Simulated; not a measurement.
## Magnetic state of EuZn2Sb2 from several starts

A self-consistent run ends on one state, which hangs on the start. Several orders of EuZn2Sb2 are therefore started and their energies compared.

Calculated with an electronic-structure code; PBEsol with U = 6 eV on Eu f; plane-wave spin-polarised DFT, collinear, default PAW files, self-consistent single point.

Experimental background.

“Observation of paramagnetic spin-degeneracy lifting in EuZn2Sb2” (2024, arxiv:2407.14481) reports for EuZn2Sb2, trigonal, by SQUID magnetisation (single crystal grown from Zn-Sb flux, 1.72 K): moment (saturated moment per Eu, field in ab plane above 3.4 T) 6.59 μB [field-polarised saturation moment converted from 70 emu/g, not the zero-field ordered …].

## 1. The structure

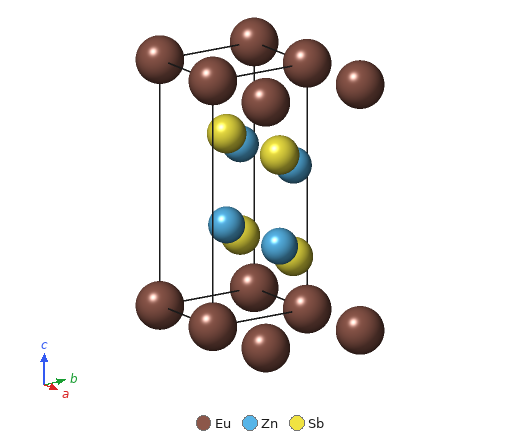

The cell as given, slightly off an axis (europium brown, zinc blue, antimony yellow). 2×1×1 cells are drawn. Some periodic images of atoms are drawn too.

As a file:

```cif
data_structure
_symmetry_space_group_name_H-M 'P-3m1'
_symmetry_Int_Tables_number 164
_cell_length_a 4.5109
_cell_length_b 4.5109
_cell_length_c 7.5225
_cell_angle_alpha 90.000
_cell_angle_beta 90.000
_cell_angle_gamma 120.000
_cell_volume 132.56
loop_
_atom_site_label
_atom_site_type_symbol
_atom_site_symmetry_multiplicity
_atom_site_Wyckoff_symbol
_atom_site_fract_x
_atom_site_fract_y
_atom_site_fract_z
_atom_site_occupancy
Eu1 Eu 1 a 0.00000 0.00000 0.00000 1
Zn1 Zn 2 d 0.66667 0.33333 0.36150 1
Sb1 Sb 2 d 0.66667 0.33333 0.73257 1
```

## 2. Order 1, typed as ferro +

The first start has every moment pointing the same way.

input.yaml reads:

```yaml
crystal:
  lattice:
    - [4.5108652591, 0.0, 0.0]
    - [-2.2554326296, 3.9065239075, 0.0]
    - [0.0, 0.0, 7.52254615]
  atoms:
    - { symbol: Eu, position: [0.0, 0.0, 0.0], spin: 7.0 }
    - { symbol: Zn, position: [0.66666667, 0.33333333, 0.36150299] }
    - { symbol: Zn, position: [0.33333333, 0.66666667, 0.63849701] }
    - { symbol: Sb, position: [0.66666667, 0.33333333, 0.73257433] }
    - { symbol: Sb, position: [0.33333333, 0.66666667, 0.26742567] }
magnetization:
  spin_polarized: true
kpoints:
  mp_grid: { grid: [10, 10, 6] }
hamiltonian:
  xc: pbesol
  hubbard:
    sites: [{ species: Eu, l: f, u_eff: 6.0 }]
    projectors: ortho-atomic
scf:
  occupations: { method: fermi_dirac, width: 0.05 }
  lower_state_search: "off"
checkpoint:
  write: ground.run
  compress: false
  write_wavefunctions: false
  write_every: 100000
```

Run with:

```sh
> dft run input.yaml --threads 4 --pin off --max-ram 8192MiB --backend cpu --events-out ev --progress --plain --runs-dir out
```

Numbers of over 12 decimals in the logs are rounded to 6 here.

What it wrote:

```text
Engine: dft, x86_64-unknown-linux-gnu
Pseudopotentials: kind: paw
Pseudopotential: Eu, paw, valence charge 17, recommended cutoff 420 eV (normal), Eu.paw
Pseudopotential: Zn, paw, valence charge 12, recommended cutoff 420 eV (normal), Zn.paw
Pseudopotential: Sb, paw, valence charge 15, recommended cutoff 420 eV (normal), Sb.paw
Functional definition: PBEsol
  exchange = pbesol_x
  correlation = pbesol_c
Crystal: 5 atoms, lattice volume = 132.561 Å³
Basis set: ecut = 420 eV, 2575 PW (Γ)
Bands: 47, of which v1, the nominal top of the filled ones, is band 36 counted from 1 (35 counted from 0)
Symmetry: 12 space group operations
Space group: P-3m1 (ITA 164), of the structure as read, at distance tolerance 5.1e-5 Å
Magnetic group: BNS 164.85 (UNI 1315), of the structure as read, at distance tolerance 5.1e-5 Å
k-points: 72 of 600
Non-local potential: Eu, projectors of the file, l = 0: 3, l = 1: 2, l = 2: 2, l = 3: 3
Non-local potential: Zn, projectors of the file, l = 0: 2, l = 1: 2, l = 2: 3, l = 3: 1
Non-local potential: Sb, projectors of the file, l = 0: 2, l = 1: 2, l = 2: 2, l = 3: 2
PAW form: soft (Blöchl's): semilocal exchange-correlation on the pseudo side does not see the compensation charge
PAW frozen core: Eu, regenerated for the run's functional, and the local potential with it (the file was generated under x = pbe(κ = 0.804, μ = 0.219515), c = pbe(β = 0.066725))
PAW frozen core: Zn, regenerated for the run's functional, and the local potential with it (the file was generated under x = pbe(κ = 0.804, μ = 0.219515), c = pbe(β = 0.066725))
PAW frozen core: Sb, regenerated for the run's functional, and the local potential with it (the file was generated under x = pbe(κ = 0.804, μ = 0.219515), c = pbe(β = 0.066725))
PAW one-centre angular grid: Eu, 590 points (default); XC on 64 Gauss nodes
PAW one-centre angular grid: Zn, 590 points (default); XC on 64 Gauss nodes
PAW one-centre angular grid: Sb, 590 points (default); XC on 64 Gauss nodes
Initial density: superposition of atomic densities (chi_scale 0.1, normalization cell)
Starting moments: Σ|m| = 7 μB on 1 of 5 sites
Initial wavefunctions: pseudopotential atomic-orbital guess
Functional: x = pbesol(κ = 0.804, μ = 0.123457), c = pbesol(β = 0.046)
SCF iter   1: F=—  HF=-28043.684154 eV  |F-HF|=—  |Δ(HF+E_count)|=         —  Δρ=1.81e-1 (↑1.81e-1 ↓1.35e-1)  dr2=7.31e0  dr2_m=3.00e1  M=7.073 μB ∫|m|=7.673 μB  β_m=1.00  ethr=3.10e-3  ⟨swp⟩=7.0  Hψ=28146  notcnv=0
preconditioner: auto → Kerker (q_TF=auto, 2.459 Å⁻¹)  [metal: Δε(μ)=0.007 eV  Ē_g=9.954 eV  σ=0.050 eV  W_gap=0.04  n_scr=34 (ndim 8)  ℏωp=22.6 eV  f_vac=0.016  D(μ)=0.69/eV (n_scr^D=2)]
spin=Collinear: Kerker preconditioning applied to the charge; magnetization (m = ρ↑ − ρ↓) channel mixes plain (no charge-response kernel on spin).
SCF iter   2: F=—  HF=-28035.371335 eV  |F-HF|=—  |Δ(HF+E_count)|=    8.31e0  Δρ=3.50e-2 (↑3.50e-2 ↓1.70e-2)  dr2=2.63e0  dr2_m=6.43e-1  M=7.004 μB ∫|m|=7.402 μB  β_m=1.00  ethr=3.10e-3  ⟨swp⟩=3.0  Hψ=17254  notcnv=0  defer=632
SCF iter   3: F=—  HF=-28038.303698 eV  |F-HF|=—  |Δ(HF+E_count)|=    2.93e0  Δρ=8.63e-3 (↑8.63e-3 ↓6.29e-3)  dr2=7.72e-1  dr2_m=7.64e-3  M=6.995 μB ∫|m|=7.280 μB  β_m=1.00  ethr=3.10e-3  ⟨swp⟩=3.6  Hψ=13357  notcnv=0  defer=627
SCF iter   4: F=—  HF=-28040.982448 eV  |F-HF|=—  |Δ(HF+E_count)|=    2.68e0  Δρ=7.84e-3 (↑7.84e-3 ↓2.62e-3)  dr2=7.08e-2  dr2_m=1.95e-2  M=6.993 μB ∫|m|=7.219 μB  β_m=0.30  ethr=1.09e-3  ⟨swp⟩=3.5  Hψ=15087  notcnv=0  defer=546
SCF iter   5: F=—  HF=-28043.121762 eV  |F-HF|=—  |Δ(HF+E_count)|=    2.14e0  Δρ=4.05e-3 (↑1.58e-3 ↓4.05e-3)  dr2=3.50e-2  dr2_m=5.94e-3  M=6.996 μB ∫|m|=7.219 μB  β_m=1.00  ethr=9.98e-5  ⟨swp⟩=2.9  Hψ=15419  notcnv=0  defer=535
SCF iter   6: F=—  HF=-28043.851466 eV  |F-HF|=—  |Δ(HF+E_count)|=   7.30e-1  Δρ=2.00e-3 (↑1.75e-3 ↓2.00e-3)  dr2=2.14e-2  dr2_m=1.01e-3  M=6.995 μB ∫|m|=7.207 μB  β_m=1.00  ethr=4.93e-5  ⟨swp⟩=2.6  Hψ=12761  notcnv=0  defer=535
SCF iter   7: F=—  HF=-28044.238331 eV  |F-HF|=—  |Δ(HF+E_count)|=   3.87e-1  Δρ=5.76e-3 (↑5.76e-3 ↓7.46e-4)  dr2=3.86e-2  dr2_m=9.88e-3  M=6.991 μB ∫|m|=7.190 μB  β_m=0.30  ethr=3.01e-5  ⟨swp⟩=3.2  Hψ=13660  notcnv=0  defer=535
SCF iter   8: F=—  HF=-28044.344855 eV  |F-HF|=—  |Δ(HF+E_count)|=   1.07e-1  Δρ=1.34e-3 (↑1.34e-3 ↓7.93e-4)  dr2=2.24e-3  dr2_m=8.49e-4  M=6.994 μB ∫|m|=7.201 μB  β_m=1.00  ethr=3.01e-5  ⟨swp⟩=2.5  Hψ=12461  notcnv=0  defer=536
SCF iter   9: F=—  HF=-28044.412268 eV  |F-HF|=—  |Δ(HF+E_count)|=   6.74e-2  Δρ=4.53e-4 (↑4.33e-4 ↓4.53e-4)  dr2=5.66e-4  dr2_m=5.80e-5  M=6.994 μB ∫|m|=7.201 μB  β_m=1.00  ethr=3.15e-6  ⟨swp⟩=2.2  Hψ=11894  notcnv=0  defer=536
SCF iter  10: F=—  HF=-28044.443303 eV  |F-HF|=—  |Δ(HF+E_count)|=   3.10e-2  Δρ=4.06e-4 (↑4.06e-4 ↓2.52e-4)  dr2=3.80e-4  dr2_m=5.74e-5  M=6.994 μB ∫|m|=7.201 μB  β_m=0.30  ethr=7.97e-7  ⟨swp⟩=2.2  Hψ=11714  notcnv=0  defer=536
SCF iter  11: F=—  HF=-28044.457672 eV  |F-HF|=—  |Δ(HF+E_count)|=   1.44e-2  Δρ=4.27e-4 (↑4.27e-4 ↓1.34e-4)  dr2=1.98e-4  dr2_m=5.44e-5  M=6.994 μB ∫|m|=7.200 μB  β_m=0.30  ethr=5.35e-7  ⟨swp⟩=2.0  Hψ=11362  notcnv=0  defer=536
Mixer restart at iter 11: flushing history
spin-set hold released at iteration 11 (settled: charge residual and site-moment steps within their bounds): the magnetisation degrees of freedom join the quasi-Newton model from the next iteration; the mixer history was flushed
SCF iter  12: F=—  HF=-28044.464914 eV  |F-HF|=—  |Δ(HF+E_count)|=   7.24e-3  Δρ=1.45e-4 (↑1.39e-4 ↓1.45e-4)  dr2=1.69e-5  dr2_m=1.76e-5  M=6.994 μB ∫|m|=7.201 μB  β_m=0.65  ethr=2.78e-7  ⟨swp⟩=2.0  Hψ=11315  notcnv=0  defer=536
SCF iter  13: F=—  HF=-28044.472886 eV  |F-HF|=—  |Δ(HF+E_count)|=   7.97e-3  Δρ=7.98e-4 (↑7.98e-4 ↓8.14e-5)  dr2=5.57e-4  dr2_m=2.28e-4  M=6.994 μB ∫|m|=7.198 μB  β_m=0.52  ethr=2.38e-8  ⟨swp⟩=3.2  Hψ=17617  notcnv=0  defer=536
SCF iter  14: F=—  HF=-28044.472532 eV  |F-HF|=—  |Δ(HF+E_count)|=   3.54e-4  Δρ=1.15e-4 (↑1.15e-4 ↓8.03e-5)  dr2=4.40e-6  dr2_m=1.09e-5  M=6.994 μB ∫|m|=7.199 μB  β_m=0.76  ethr=2.38e-8  ⟨swp⟩=2.7  Hψ=12563  notcnv=0  defer=536
SCF iter  15: F=—  HF=-28044.472540 eV  |F-HF|=—  |Δ(HF+E_count)|=   8.04e-6  Δρ=3.20e-5 (↑3.20e-5 ↓1.62e-5)  dr2=1.73e-6  dr2_m=5.19e-7  M=6.994 μB ∫|m|=7.199 μB  β_m=0.88  ethr=6.19e-9  ⟨swp⟩=2.0  Hψ=11589  notcnv=0  defer=535
SCF iter  16: F=—  HF=-28044.472541 eV  |F-HF|=—  |Δ(HF+E_count)|=   5.83e-7  Δρ=1.18e-5 (↑1.18e-5 ↓1.16e-5)  dr2=7.62e-7  dr2_m=2.33e-9  M=6.994 μB ∫|m|=7.199 μB  β_m=0.77  ethr=2.44e-9  ⟨swp⟩=2.0  Hψ=10194  notcnv=0  defer=535
SCF iter  17: F=—  HF=-28044.472541 eV  |F-HF|=—  |Δ(HF+E_count)|=   9.35e-8  Δρ=4.79e-6 (↑4.79e-6 ↓4.65e-6)  dr2=3.60e-7  dr2_m=1.83e-9  M=6.994 μB ∫|m|=7.199 μB  β_m=0.88  ethr=1.07e-9  ⟨swp⟩=2.0  Hψ=8107  notcnv=0  defer=535
SCF iter  18: F=-28044.472541 eV  HF=-28044.472541 eV  |F-HF|=1.17e-8  |Δ(HF+E_count)|=   1.11e-7  Δρ=1.91e-6 (↑1.83e-6 ↓1.91e-6)  dr2=9.10e-8  dr2_m=8.94e-11  M=6.994 μB ∫|m|=7.199 μB  ethr=1.41e-10  ⟨swp⟩=13.2  Hψ=30816  notcnv=0
SCF 1 converged in 18 iterations: F = -28044.472541 eV  dr2 = 9.10e-8
  greatest PAW one-centre occupation: 1.000 electrons in one spin orbital (limit 2), on the Eu atom at site 0 (counted from 0), in its partial waves of l = 0
SCF converged after 18 iterations
Magnetization: 6.9944 μB (38.9972 up, 32.0028 down)
Absolute magnetization: 7.2011 μB (∫|ρ↑−ρ↓|, with the PAW one-centre terms)
Spin contamination: 0.0260 ħ² per cell (⟨S²⟩ above its minimum at these occupations)
Per-site moments (μB) at R_I (Å): [(6.940036, 1.357474), (-0.00831998, 1.113252), (-0.00831998, 1.113252), (-0.022496, 1.113252), (-0.022496, 1.113252)]
Free energy (F): -28044.472541 eV
Harris-Foulkes:  -28044.472541 eV  (|F-HF|=1.17e-8)
Internal energy: -28044.469742 eV  (E = F + TS)
E sigma→0 (E₀):  -28044.471142 eV
Entropy (-TS):   -0.002798 eV (-0.560 meV/atom)
Fermi energy:    9.508040 eV
--- Per-component energies (eV) ---
  E_band       = -316.291508
  E_kinetic    = 1028.245403
  E_local      = -8870.509776  (includes V_loc(G=0)·N_el)
  E_nonlocal   = 2443.798023
  E_hartree    = 3808.083051
  E_xc         = -721.077061
  E_vxc        = -499.245330  (∫ρ·V_xc dr)
  E_hubbard    = 0.141882  (on-site DFT+U / exact-exchange correction)
  E_vhub       = -20.623581  (the Hubbard potential's part of the band-sum identity)
  E_paw        = -18874.803795  (= ΣΔE_a)
  E_vpaw       = -2014.118167  (= ΣTr[D̂ρ^β])
  E_aug_tail   = -0.000712  (compensation charges beyond the density's cutoff)
  E_ewald      = -6861.192012
  E_core_change = 2.845255  (= ΣΔE_core)
  E_smearing   = -0.002798  (= −TS)
  E_closure    = -0.000000  (closes the sum)
  Σ components = -28044.472541   (vs F -28044.472541, Δ=0.00e0)
Occupation matrices written to <dir>
```

The job ended after 31 s (4 threads of Intel Xeon Platinum 8488C (Sapphire Rapids), shared host; peak memory 1.1 GiB).

Site moment by atom:

```
atom  site moment (μB)
 Eu1              6.94
 Zn2             -0.01
 Zn3             -0.01
 Sb4             -0.02
 Sb5             -0.02
```

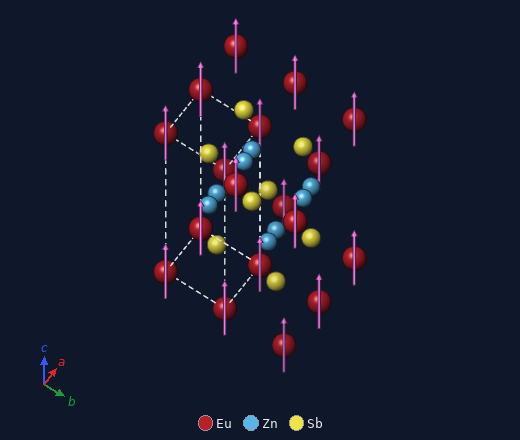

Site moment as arrows, the longest 6.94 μB. Up and down stand for the sign. Arrows give size and sign along the axis of quantisation, drawn up and down the page. 2×2×1 cells are drawn. Some periodic images of atoms are drawn too.

The run ends ferromagnetic, with moments up to 6.94 μB.

## 3. Order 2, typed as antiferro q=(0,1/2,0) +−

Wavevectors q are in fractions of the reciprocal vectors of the first cell as typed.

Opposed moments come next; the k mesh has the same density, so that energies compare.

This order needs a doubled cell of 10 atoms.

input.yaml, the sections that differ from step 2:

```yaml
crystal:
  lattice:
    - [4.5108652591, 0.0, 0.0]
    - [-4.5108652592, 7.813047815, 0.0]
    - [0.0, 0.0, 7.52254615]
  atoms:
    - { symbol: Eu, position: [0.0, 0.0, 0.0], spin: 7.0 }
    - { symbol: Eu, position: [0.0, 0.5, 0.0], spin: -7.0 }
    - { symbol: Zn, position: [0.66666667, 0.166666665, 0.36150299] }
    - { symbol: Zn, position: [0.66666667, 0.666666665, 0.36150299] }
    - { symbol: Zn, position: [0.33333333, 0.333333335, 0.63849701] }
    - { symbol: Zn, position: [0.33333333, 0.833333335, 0.63849701] }
    - { symbol: Sb, position: [0.66666667, 0.166666665, 0.73257433] }
    - { symbol: Sb, position: [0.66666667, 0.666666665, 0.73257433] }
    - { symbol: Sb, position: [0.33333333, 0.333333335, 0.26742567] }
    - { symbol: Sb, position: [0.33333333, 0.833333335, 0.26742567] }
kpoints:
  mp_grid: { grid: [10, 5, 6] }
# magnetization, hamiltonian, scf, checkpoint: as in step 2
```

What it wrote:

```text
[...]
Crystal: 10 atoms, lattice volume = 265.122 Å³
Basis set: ecut = 420 eV, 5165 PW (Γ)
Bands: 94, of which v1, the nominal top of the filled ones, is band 71 counted from 1 (70 counted from 0)
Symmetry: 4 space group operations
[...]
k-points: 96 of 300
[...]
Starting moments: Σ|m| = 14 μB on 2 of 10 sites
Starting magnetic order: antiferromagnet; a translation exchanges its spin sublattices: spin-degenerate at every k-point
[...]
SCF iter   1: F=—  HF=-56087.491103 eV  |F-HF|=—  |Δ(HF+E_count)|=         —  Δρ=1.60e-1 (↑1.60e-1 ↓1.60e-1)  dr2=1.47e1  dr2_m=5.99e1  M=0.000 μB ∫|m|=15.124 μB  β_m=1.00  ethr=3.10e-3  ⟨swp⟩=6.0  Hψ=37511  notcnv=0  defer=13
[...]
SCF iter  19: F=-56088.943643 eV  HF=-56088.943643 eV  |F-HF|=1.21e-8  |Δ(HF+E_count)|=   6.26e-8  Δρ=7.33e-7 (↑7.33e-7 ↓7.33e-7)  dr2=2.75e-8  dr2_m=5.56e-11  M=0.000 μB ∫|m|=14.331 μB  ethr=7.04e-11  ⟨swp⟩=2.9  Hψ=18747  notcnv=0
SCF 1 converged in 19 iterations: F = -56088.943643 eV  dr2 = 2.75e-8
[...]
SCF converged after 19 iterations
Magnetization: 0.0000 μB (71.0000 up, 71.0000 down)
Absolute magnetization: 14.3349 μB (∫|ρ↑−ρ↓|, with the PAW one-centre terms)
[...]
Per-site moments (μB) at R_I (Å): [(6.945537, 1.357474), (-6.945537, 1.357474), (0.00222808, 1.113252), (-0.00222808, 1.113252), (-0.00222808, 1.113252), (0.00222808, 1.113252), (-0.00241323, 1.113252), (0.00241323, 1.113252), (0.00241323, 1.113252), (-0.00241323, 1.113252)]
Free energy (F): -56088.943643 eV
[...]
Internal energy: -56088.938404 eV  (E = F + TS)
E sigma→0 (E₀):  -56088.941024 eV
Entropy (-TS):   -0.005239 eV (-0.524 meV/atom)
Fermi energy:    9.512125 eV
[...]
Occupation matrices written to <dir>
```

Run time: 47 s. Hardware: 4 threads; peak memory 3.6 GiB.

Site moment by atom:

```
atom  site moment (μB)
 Eu1              6.95
 Eu2             -6.95
 Zn3              0.00
 Zn4              0.00
 Zn5              0.00
 Zn6              0.00
 Sb7              0.00
 Sb8              0.00
 Sb9              0.00
Sb10              0.00
```

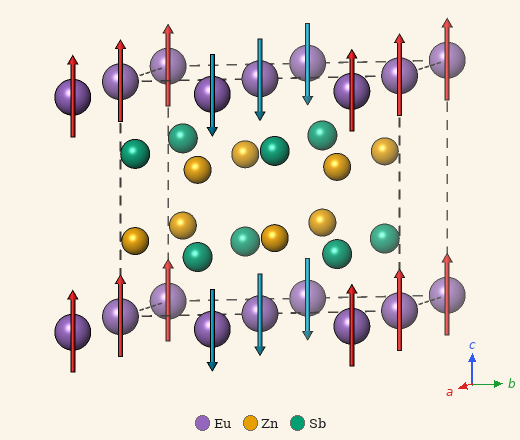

Site moment as arrows, the longest 6.95 μB. Up and down stand for the sign. Arrows give size and sign along the axis of quantisation, drawn up and down the page. The two directions have two colours. 2×1×1 cells are drawn. Some periodic images of atoms are drawn too.

The run ends antiferromagnetic, with moments up to 6.95 μB, 0.144 meV an atom above the first run in free energy.

## 4. The states side by side

Lowest of the starts tried; no proof of the ground state. Ranking, by row:

```
             typed order        final state  order kept  energy over the lowest (meV an atom)  energy (meV a magnetic atom)  largest moment (μB)  net moment (μB a cell)  atoms
                 ferro +      ferromagnetic         yes                                     0                             0                 6.94                   6.994      5
antiferro q=(0,1/2,0) +-  antiferromagnetic         yes                                 0.144                         0.719                6.946                       0     10
```

## 5. Outcome

* lowest state found: ferromagnetic (typed ferro +)
* largest site moment in that state: 6.94 μB
* net moment a cell in that state: 6.99 μB
* next state: antiferromagnetic, 0.719 meV a magnetic atom higher

**Reading.** Of the runs that finished, the ferromagnetic state from the start «ferro +» lies lowest, with moments up to 6.94 μB, 0.72 meV a magnetic atom below the next, an antiferromagnetic state. The two lowest states lie so close that the mesh, the functional or spin–orbit coupling could swap them. The moments on Eu change by no more than 1 % between the orders, so they keep their size.

Caveats: Only free energies at a smearing of 0.05 eV are compared; with states at the Fermi level the differences shift at zero width. Only 2 distinct collinear end states were compared; further patterns, canted and longer-period orders are not in the ranking. Computed site moments are spin alone, and a bulk measurement is set against the net moment of the parallel state; measured ones hold the orbital part as well. The cell is a computed entry of a database, at its computed volume; whether it is the phase that this substance takes at low temperature was not checked, so the results belong to this structure alone. The program's own search for lower states was off in the run that this rests on. The 4f shell is half filled, so it carries no orbital moment to first order.

Computed beside measured:

| quantity | measured | PBEsol with U = 6 eV on Eu f |
| --- | --- | --- |
| moment (net of the parallel state, a Eu) (μB) | 6.59 | 6.99 (+6.1 %) |

Measured values from arxiv:2407.14481 (2024).

How well it matches: The moment is off by +6.1 %. No cell relaxation is part of this session.

[Logs and program files are shortened in this print: banners, set-up blocks, solver, clock and traceback lines can be left out without a mark of their own.]

[Logs are printed without paths, hosts, clocks, repeated set-up lines and the standing remarks that a program may print on its own settings, such as how far it seeks lower states.]

[Hosts, paths, dates, database ids (printed as entryN), source tags and the programs' standing remarks are cut or masked in the printed files.]

[Where a cell is said to come from a database of computed structures, the database is the Materials Project.]
